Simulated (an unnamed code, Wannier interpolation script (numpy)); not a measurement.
# HgPt: Hall response under strain, part 2 of 2

Aim: follow the Hall conductivities of HgPt as the cell is strained.

unnamed code; PBE, plane waves, spinors with spin–orbit coupling; Wannier interpolation.

So far, spin Hall conductivity: step 4 (Berry-phase sums) 478; step 7 (sums over the zone) 583.

## 9. Overlaps and projections

Level of this step: PBE plane-wave DFT on spinors with spin-orbit coupling, PAW potentials; Wannier functions (unnamed code).

The Wannier step is made anew for this run.

Trial orbitals: Hg 6s, Hg 6p, Hg 5d, Pt 6s, Pt 6p and Pt 5d (36 spinor functions). The windows are counted from the Fermi energy of the run before: outer to 37.8 eV above it, frozen to 3.0 eV.

Contents of input.yaml:

```yaml
crystal:
  lattice:
    - [3.03226418, 0.0, 0.0]
    - [0.0, 3.03226418, 0.0]
    - [0.0, 0.0, 3.672]
  atoms:
    - { symbol: Hg, position: [0.0, 0.0, 0.0] }
    - { symbol: Pt, position: [0.5, 0.5, 0.5] }
kpoints:
  mp_grid: { grid: [7, 7, 6] }
scf:
  occupations: { method: fermi_dirac, width: 0.05 }
  n_extra_bands: 16
  max_iter: 120
hamiltonian:
  xc: pbe
magnetization:
  noncollinear: true
  spin_orbit: true
checkpoint:
  read: ck
output:
  wannier:
    kmesh: [5, 5, 4]
    projections:
      - { species: Hg, l: s, shell: 6 }
      - { species: Hg, l: p, shell: 6 }
      - { species: Hg, l: d, shell: 5 }
      - { species: Pt, l: s, shell: 6 }
      - { species: Pt, l: p, shell: 6 }
      - { species: Pt, l: d, shell: 5 }
    seedname: w
    disentanglement: { window: [10.66, 59.5], frozen_window: [10.66, 24.69] }
```

On the command line:

```sh
dft run input.yaml --threads 2 --pin off --max-ram 5120MiB --backend cpu --events-out ev --progress --plain --runs-dir out
```

Numbers of over 12 decimals in the logs are rounded to 6 here.

Log:

```text
[...]
Crystal: 2 atoms, lattice volume = 33.763 Å³
Basis set: ecut = 420 eV, 629 PW (Γ)
Bands: 54, of which v1, the nominal top of the filled ones, is band 38 counted from 1 (37 counted from 0)
Symmetry: 16 space group operations + 16 with time reversal
[...]
k-points: 40 of 294
Projection manifold: j_resolved (fully-relativistic pseudo-atomic orbitals)
[...]
k-point 0: bands = [... 34 lower, 20.0276, 20.0276, 20.8562, 20.8562, 23.4787, 23.4787, 28.4295, 28.4295, ... 12 higher]
  k-point 1: bands = [... 34 lower, 19.8456, 19.8456, 20.6250, 20.6250, 21.8355, 21.8355, 28.9155, 28.9155, ... 12 higher]
  k-point 2: bands = [... 34 lower, 19.3970, 19.3970, 20.1462, 20.1462, 20.3227, 20.3227, 31.0751, 31.0751, ... 12 higher]
  k-point 39: bands = [... 34 lower, 20.7849, 20.7849, 23.0472, 23.0472, 24.6874, 24.6874, 26.4012, 26.4012, ... 12 higher]
[key lines of the parts left out:]
SCF converged after 3 iterations
Magnetization: |M| = 0.0000 μB,  M = (+0.0000, +0.0000, +0.0000) μB
Free energy (F): -26411.545946 eV
Fermi energy:    21.692986 eV
```

Elapsed: 42 s, on 2 threads of Arm Neoverse V1, shared host; peak memory 0.81 GiB.

The run wrote the overlaps, projections and energies for the next step.

## 10. Berry-phase sums

The script again builds its own model from the overlaps and sums it.

Contents of berry.in:

```
seed = w
model = projections
fermi_energy = 21.69299
temperature = 300
threads = 2
electrons = 22
meshes = 15 15 12  35 35 28  50 50 40
reduce_mesh = true
outer_window = 10.66 58.77
frozen_window = 10.66 24.69
subspace_iterations = 15
spread_steps = 150
start = atomic
broadening = 0.1
bands_file = bands.tsv
path = 0 0 0  0 0.5 0  0.5 0.5 0  0 0 0  0 0 0.5  0 0.5 0.5
check_window = 1.5
```

On the command line:

```sh
python berry.py berry.in
```

Log:

```text
Wannier interpolation of Berry-phase quantities

 bands 90, functions 36, k-points 100 (5 5 4), neighbours 6
 states in the outer window: 64 to 72; frozen: 22 to 24
 subspace: Omega_I = 27.7859 A^2 after 15 iterations; least singular value of the projections 1.03e-01; spread descent 58 steps; share on the trial orbitals 0.9891
 total spread 45.2002 A^2
   n      centre (A)                     spread (A^2)
   1    0.0000   -0.0001    0.0000     1.4053
   2   -0.0001   -0.0001    0.0000     1.4053
   3    0.0000    0.0000   -0.0001     1.9288
   4    0.0000    0.0000    0.0000     1.9288
   5    0.0000    0.0000    0.0000     1.8361
   6    0.0002    0.0000    0.0000     1.8361
[...]
sums are averaged over 32 operations of the point group (16 with time reversal)
 Fermi level of the model for 22 electrons at 300 K: 21.5530 eV (-140 meV from the typed one)

 bands on the path within 1.5 eV of the Fermi level: miss against the run's own, r.m.s. 19.4 meV, largest 91 meV (454 levels)
 model ready after 16 s

 anomalous Hall conductivity at the Fermi level (S/cm)
   mesh            T = 0: yz          zx          xy    |  T: yz          zx          xy       seconds   points summed
   15   15   12          0.0         0.0         0.0  |         0.0         0.0         0.0       4.2      2700
   35   35   28          0.0         0.0         0.0  |         0.0         0.0         0.0       5.8      4000
   50   50   40          0.0         0.0         0.0  |         0.0         0.0         0.0      17.9     12600
 mesh 15 15 12: spin Hall z:xy x:yz y:zx     507.1     650.7     573.3; orbital    -413.6    -882.3     152.8; Nernst   0.000   0.000   0.000
 mesh 35 35 28: spin Hall z:xy x:yz y:zx     536.6     656.6     547.5; orbital    -426.1    -850.0     109.3; Nernst   0.000   0.000   0.000
 mesh 50 50 40: spin Hall z:xy x:yz y:zx     519.9     639.6     553.2; orbital    -427.7    -858.8     115.9; Nernst   0.000   0.000   0.000
 largest part removed by the averaging on the shifted mesh 15 15 12 (noise of model and mesh): ahc 0, shc 25, ohc 103

 at the Fermi level, T = 300 K: states below 21.997, density of states 0.467 /eV a cell
[...]
plasma energies xx yy zz (eV):    5.955    5.955    7.854
[...]
spin Hall conductivity ((hbar/e) S/cm); rows current, columns field
   x         0.0        0.0        0.0
             0.0        0.0      639.6
             0.0     -553.2        0.0
   y         0.0        0.0     -639.6
             0.0        0.0        0.0
           553.2        0.0        0.0
   z         0.0      519.9        0.0
          -519.9        0.0        0.0
             0.0        0.0        0.0
 orbital (atom-centred) Hall conductivity ((hbar/e) S/cm); rows current, columns field
   x         0.0        0.0        0.0
             0.0        0.0     -858.8
             0.0     -115.9        0.0
   y         0.0        0.0      858.8
             0.0        0.0        0.0
           115.9        0.0        0.0
   z         0.0     -427.7        0.0
           427.7        0.0        0.0
             0.0        0.0        0.0
[...]
done after 44 s
```

It took 44 s on 2 threads; peak memory 0.44 GiB.

Counting electrons on the dense mesh moves the Fermi energy by -140 meV from the typed one; the mesh and smearing of the self-consistent run and the miss of the model all enter. All sums of the script use the moved value.

The model follows the run's bands within 1.5 eV of the Fermi energy to 19 meV r.m.s. and 91 meV at worst, inside the 50 and 400 meV that were set as limits.

On the meshes from coarse to fine the spin Hall component z:xy at 300 K reads 507, 537 and 520 (hbar/e) S/cm. The last step changes it by about 3 %.

## 11. The runs together

| run | spin Hall conductivity ((hbar/e) S/cm) | miss along the path near the Fermi energy, r.m.s. (eV) | core-minutes |
| --- | --- | --- | --- |
| unstrained | 478 | 0.0149 | 4.0 |
| axial strain +0.080 | 583 | 0.0218 | 3.8 |
| axial strain -0.040 | 520 | 0.0194 | 3.4 |

The runs together, line x:yz. The spin Hall conductivity, x:yz by shift of the Fermi energy, zero at the neutral filling; values in (hbar/e) S/cm:

| shift of the Fermi energy (eV) | unstrained | axial strain +0.080 | axial strain -0.040 |
| --- | --- | --- | --- |
| -1.4 | 1579 | 980 | 1978 |
| -1.2 | 1724 | 1387 | 1605 |
| -1.0 | 1386 | 1393 | 1280 |
| -0.8 | 1161 | 1263 | 1104 |
| -0.6 | 1011 | 1141 | 945 |
| -0.4 | 904 | 959 | 823 |
| -0.2 | 800 | 830 | 726 |
| 0.0 | 705 | 771 | 640 |
| 0.2 | 635 | 717 | 580 |
| 0.4 | 571 | 655 | 535 |
| 0.6 | 518 | 593 | 483 |
| 0.8 | 471 | 549 | 441 |
| 1.0 | 430 | 483 | 418 |
| 1.2 | 410 | 420 | 402 |
| 1.4 | 383 | 416 | 412 |

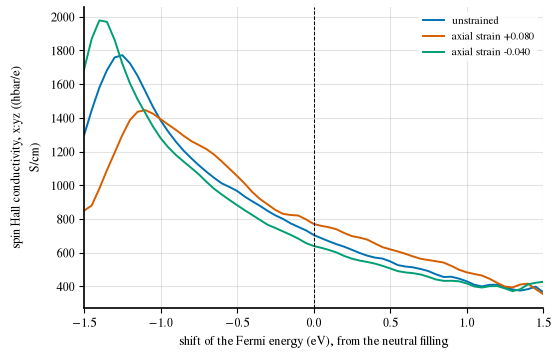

Spin Hall conductivity, x:yz, plotted against shift of the Fermi energy.

The three components z:xy, x:yz and y:zx, in (ħ/e) S/cm:

| run | z:xy | x:yz | y:zx |
| --- | --- | --- | --- |
| unstrained | 478 | 705 | 694 |
| axial strain +0.080 | 583 | 771 | 714 |
| axial strain -0.040 | 520 | 640 | 553 |

## 12. Results

```yaml
spin_hall_conductivity_z_xy_unstrained: 478 (hbar/e) S/cm
spin_hall_conductivity_z_xy_axial_strain_plus_0p080: 583 (hbar/e) S/cm
spin_hall_conductivity_z_xy_axial_strain_minus_0p040: 520 (hbar/e) S/cm
```

**Reading.** The component that moves most, y:zx, spans 553 to 714 (ħ/e) S/cm over the 3 runs whose values stand, and z:xy spans 478 to 583. Atoms moved with the cell and were not relaxed. The key l_leaves_out is set in some of the runs alone, so the orbital Hall values in their logs rest on different operators. Axial strain changes the main axis by the stated share at fixed volume. Only the intrinsic part is computed; wherever there are carriers, scattering adds side-jump and skew parts of either sign.

[Logs and program files are shortened in this print: banners, set-up blocks, solver, clock and traceback lines can be left out without a mark of their own.]

[Logs are printed without paths, hosts, clocks, repeated set-up lines and the standing remarks that a program may print on its own settings, such as how far it seeks lower states.]

[Hosts, paths, dates, database ids (printed as entryN), source tags and the programs' standing remarks are cut or masked in the printed files.]

[Where a cell is said to come from a database of computed structures, the database is the Materials Project.]

[Lattice constants of own cells that a recipe calls measured were typed without a cited source.]
